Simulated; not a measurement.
# LuPd₃: zone-centre modes as displacements

LuPd₃ (space group Pm3̄m, No. 221). The arrows show how the atoms move in two of the vibrations at the zone centre; half a period later all arrows turn round. Modes computed with PBEsol, with spin–orbit coupling by linear response, at the computed lattice constants.

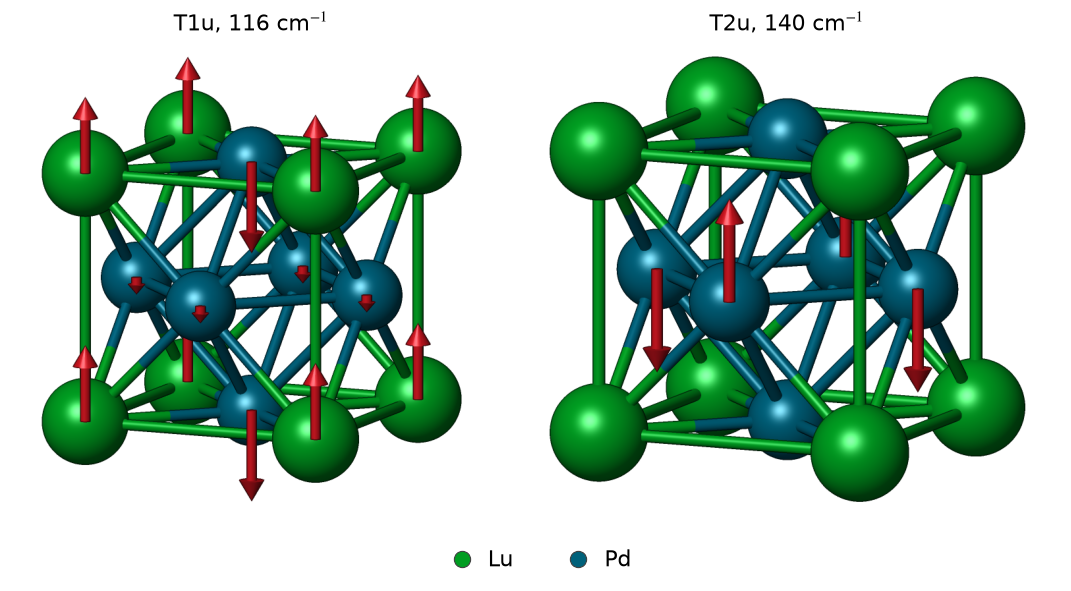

- The T1u mode at 116 cm⁻¹ is threefold, so the motion can also point elsewhere; in it Lu has 52 % of the kinetic energy.
- The T2u mode at 140 cm⁻¹ is threefold, so the motion can also point elsewhere; in it only Pd atoms move.

The run (DFPT phonons, PBEsol, spin-orbit, LuPd3, 4 atoms, k-mesh 12×12×12, cutoff 420 eV) took 19 min on 4 threads of Arm Neoverse V2, shared host.
